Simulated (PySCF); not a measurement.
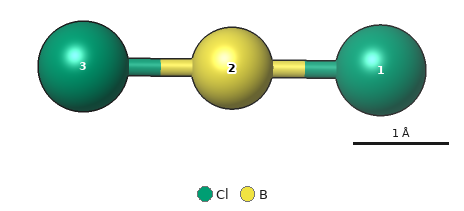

*The input geometry (ball-and-stick view, seen on its broad side; atoms are numbered from 1 in the order of the input).*

Bond lengths as drawn: B–Cl 1.57 Å.

# Run report: BCl2 (charge +1), localise calculation

System: BCl2, charge +1.
Method: wB97M-V/6-31G**, RKS, sfX2C, C-PCM solvent cyclohexane (PySCF 2.14.0).

The geometry comes from this level: GFN2-xTB.

### The input (job.py)
```python
import numpy
from pyscf import gto, dft, lo, solvent

system = gto.M(
    atom=[
    ('Cl', (-1.238380, 0.766480, -0.591300)),
    ('B', (0.000740, 0.001360, 0.000550)),
    ('Cl', (1.237640, -0.767840, 0.590740)),
],
    verbose=4,
    spin=0,
    basis='6-31g**',
    max_memory=1860,
    charge=1,
    cart=True,
)

mf = dft.RKS(system, xc='wb97m-v')
mf = mf.x2c()
mf = mf.PCM()
mf.with_solvent.method = 'C-PCM'
mf.with_solvent.eps = 2.0165  # cyclohexane
mf.nlcgrids.level = 1
mf.kernel()

e_final = mf.e_tot
print('E = %.10f Eh' % e_final)
occ = mf.mo_coeff[:, 11:system.nelec[0]]
loc = lo.Boys(system, occ).kernel()
r1 = numpy.einsum('xij,ip,jp->px', system.intor('int1e_r'), loc, loc)
spread = numpy.einsum('ij,ip,jp->p', system.intor('int1e_r2'), loc, loc) - (r1 ** 2).sum(1)
centres = r1 * 0.529177
print('orbital  centre (A)  spread (bohr^2)')
for i, (c, s) in enumerate(zip(centres, spread), 1):
    print('%3d %9.4f %9.4f %9.4f %9.4f' % (i, *c, s))
```

Machine: 1 thread of Intel Xeon @ 2.80GHz (Skylake/Cascade Lake), 24 GiB of memory available, shared host.

Launch command:
```bash
OMP_NUM_THREADS=1 python job.py
```

### What the program printed
```
PySCF version 2.14.0

[INPUT] num. atoms = 3
[INPUT] num. electrons = 38
[INPUT] charge = 1
[INPUT] spin (= nelec alpha-beta = 2S) = 0
[INPUT] symmetry False subgroup None
[INPUT] Mole.unit = angstrom
[INPUT] Cartesian GTO integrals (6d 10f)
[INPUT] Symbol           X                Y                Z      unit          X                Y                Z       unit  Magmom
[INPUT]  1 Cl    -1.238380000000   0.766480000000  -0.591300000000 AA   -2.340199038139   1.448437279957  -1.117395057455 Bohr   0.0
[INPUT]  2 B      0.000740000000   0.001360000000   0.000550000000 AA    0.001398397332   0.002570027529   0.001039349369 Bohr   0.0
[INPUT]  3 Cl     1.237640000000  -0.767840000000   0.590740000000 AA    2.338800640807  -1.451007307486   1.116336810826 Bohr   0.0

nuclear repulsion = 105.883521913253
number of shells = 22
number of NR pGTOs = 132
number of NR cGTOs = 53
basis = 6-31g**
ecp = {}

******** <class 'pyscf.solvent._attach_solvent.PCMsfX2C1eRKS'> ********
method = PCMsfX2C1eRKS
initial guess = minao
damping factor = 0
level_shift factor = 0
DIIS = <class 'pyscf.scf.diis.CDIIS'>
diis_start_cycle = 1
diis_space = 8
diis_damp = 0
SCF conv_tol = 1e-09
SCF conv_tol_grad = None
SCF max_cycles = 50
direct_scf = True
direct_scf_tol = 1e-13
XC library pyscf.dft.libxc version 7.0.0
    S. Lehtola, C. Steigemann, M. J.T. Oliveira, and M. A.L. Marques.,  SoftwareX 7, 1–5 (2018)
XC functionals = wb97m-v
radial grids:
    Treutler-Ahlrichs [JCP 102, 346 (1995); DOI:10.1063/1.469408] (M4) radial grids

becke partition: Becke, JCP 88, 2547 (1988); DOI:10.1063/1.454033
pruning grids: <function nwchem_prune>
grids dens level: 3
symmetrized grids: False
atomic radii adjust function: <function treutler_atomic_radii_adjust>
** Following is NLC and NLC Grids **
NLC functional = wb97m-v
radial grids:
    Treutler-Ahlrichs [JCP 102, 346 (1995); DOI:10.1063/1.469408] (M4) radial grids

becke partition: Becke, JCP 88, 2547 (1988); DOI:10.1063/1.454033
pruning grids: <function nwchem_prune>
grids dens level: 1
symmetrized grids: False
atomic radii adjust function: <function treutler_atomic_radii_adjust>
small_rho_cutoff = 0

******** <class 'pyscf.x2c.sfx2c1e.SpinFreeX2CHelper'> ********
approx = 1e
xuncontract = 1
******** <class 'pyscf.solvent.pcm.PCM'> (In testing) ********

WARN: PCM is an experimental feature. It is still in testing.
Features and APIs may be changed in the future.

lebedev_order = 29 (302 grids per sphere)
eps = 2.0165
frozen = False
Set gradient conv threshold to 3.16228e-05
Initial guess from minao.
tot grids = 51808
tot grids = 17816
PCM E_diel = -3.77376462564428e-05
Solvent Energy = -3.77376462564428e-05
init E= -948.393257743728
  HOMO = -0.446404029763094  LUMO = 0.00536904002929415  gap/eV = 12.29337
PCM E_diel = -0.054105353964075
Solvent Energy = -0.054105353964075
cycle= 1 E= -947.359514712358  delta_E= 1.03  |g|= 0.458  |ddm|= 1.98
  HOMO = -0.641282817877267  LUMO = -0.204832730786539  gap/eV = 11.87641
PCM E_diel = -0.0483753573726589
Solvent Energy = -0.0483753573726589
cycle= 2 E= -947.39656967189  delta_E= -0.0371  |g|= 0.396  |ddm|= 0.98
  HOMO = -0.625734981316628  LUMO = -0.129837606951162  gap/eV = 13.49405
PCM E_diel = -0.0493764851634496
Solvent Energy = -0.0493764851634496
cycle= 3 E= -947.438131218508  delta_E= -0.0416  |g|= 0.0347  |ddm|= 0.379
  HOMO = -0.610985961796893  LUMO = -0.117746769549764  gap/eV = 13.42172
PCM E_diel = -0.0493103448359747
Solvent Energy = -0.0493103448359747
cycle= 4 E= -947.438501009181  delta_E= -0.00037  |g|= 0.0106  |ddm|= 0.0986
  HOMO = -0.612478712184347  LUMO = -0.117737187490687  gap/eV = 13.46260
PCM E_diel = -0.0493089433122618
Solvent Energy = -0.0493089433122618
cycle= 5 E= -947.438541477102  delta_E= -4.05e-05  |g|= 0.00194  |ddm|= 0.0231
  HOMO = -0.61255274989117  LUMO = -0.117977253382016  gap/eV = 13.45808
PCM E_diel = -0.0493100322049511
Solvent Energy = -0.0493100322049511
cycle= 6 E= -947.438544086832  delta_E= -2.61e-06  |g|= 0.000311  |ddm|= 0.00495
  HOMO = -0.612559468791702  LUMO = -0.117963568639255  gap/eV = 13.45864
PCM E_diel = -0.0493099789258992
Solvent Energy = -0.0493099789258992
cycle= 7 E= -947.438544156215  delta_E= -6.94e-08  |g|= 4.59e-05  |ddm|= 0.00127
  HOMO = -0.61255348704842  LUMO = -0.117954768753418  gap/eV = 13.45872
PCM E_diel = -0.0493100338808419
Solvent Energy = -0.0493100338808419
cycle= 8 E= -947.438544157718  delta_E= -1.5e-09  |g|= 5.12e-06  |ddm|= 0.000244
  HOMO = -0.612553515552405  LUMO = -0.117954395942726  gap/eV = 13.45873
PCM E_diel = -0.0493100388286897
Solvent Energy = -0.0493100388286897
cycle= 9 E= -947.438544157733  delta_E= -1.5e-11  |g|= 4.11e-07  |ddm|= 1.34e-05
  HOMO = -0.612553455150483  LUMO = -0.117954418324195  gap/eV = 13.45873
PCM E_diel = -0.0493100378436382
Solvent Energy = -0.0493100378436382
Extra cycle  E= -947.438544157733  delta_E= 4.55e-13  |g|= 1.88e-07  |ddm|= 1.65e-06
converged SCF energy = -947.438544157733
E = -947.4385441577 Eh

******** <class 'pyscf.lo.boys.Boys'> ********
conv_tol = 1e-06
conv_tol_grad = None
max_cycle = 100
max_stepsize = 0.05
max_iters = 20
kf_interval = 5
kf_trust_region = 5
ah_start_tol = 1000000000.0
ah_start_cycle = 1
ah_level_shift = 0
ah_conv_tol = 1e-12
ah_lindep = 1e-14
ah_max_cycle = 40
ah_trust_region = 3
init_guess = atomic
algorithm = ciah
Set conv_tol_grad to 0.000316228
Init f(x)= 31.128629419846  |g|= 4.23228
macro= 1  f(x)= 26.655799763248  delta_f= -4.47283  |g|= 2.11528  3 KF 13 Hx
macro= 2  f(x)= 26.390172860932  delta_f= -0.265627  |g|= 0.94918  4 KF 20 Hx
macro= 3  f(x)= 26.348224148959  delta_f= -0.0419487  |g|= 0.350714  3 KF 12 Hx
macro= 4  f(x)= 26.260942273076  delta_f= -0.0872819  |g|= 1.06588  2 KF 4 Hx
macro= 5  f(x)= 26.25255051093  delta_f= -0.00839176  |g|= 0.00332794  4 KF 13 Hx
macro= 6  f(x)= 26.252550207041  delta_f= -3.0389e-07  |g|= 0.000217279  2 KF 10 Hx
macro X = 6  f(x)= 26.252550207041  |g|= 0.000217279  12 intor 18 KF 72 Hx
orbital  centre (A)  spread (bohr^2)
  1    0.6920   -0.4255    0.3307    2.5488
  2   -0.6897    0.4306   -0.3289    2.5494
  3    1.3794   -0.4183    0.6714    3.5212
  4   -1.2826    0.9076   -0.2347    3.5233
  5    0.9798   -0.9287    0.8299    3.5276
  6   -1.3725    0.4125   -0.6718    3.5300
  7   -0.9835    0.9295   -0.8312    3.5240
  8    1.2752   -0.9105    0.2332    3.5282
```

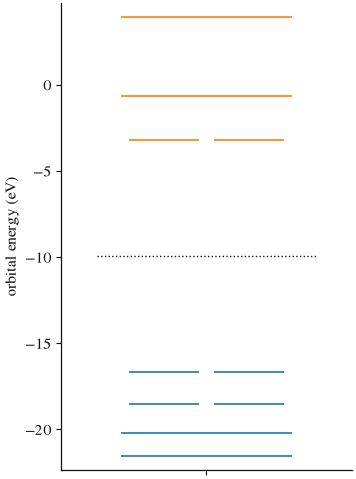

*Orbital energies near the frontier; the dotted line parts filled from empty levels, and levels within 0.02 eV of each other stand side by side.*

Highest filled −16.67 eV, lowest empty −3.21 eV, 13.46 eV apart.

### Summary

| quantity | value |
| --- | --- |
| outcome | converged |
| total energy | −947.438544 hartree |
| solvation energy | −0.049310 hartree |
| basis functions | 53 |
| HOMO | −16.67 eV |
| LUMO | −3.21 eV |
| wall time | 23 s |
| peak memory | 0.28 GiB |
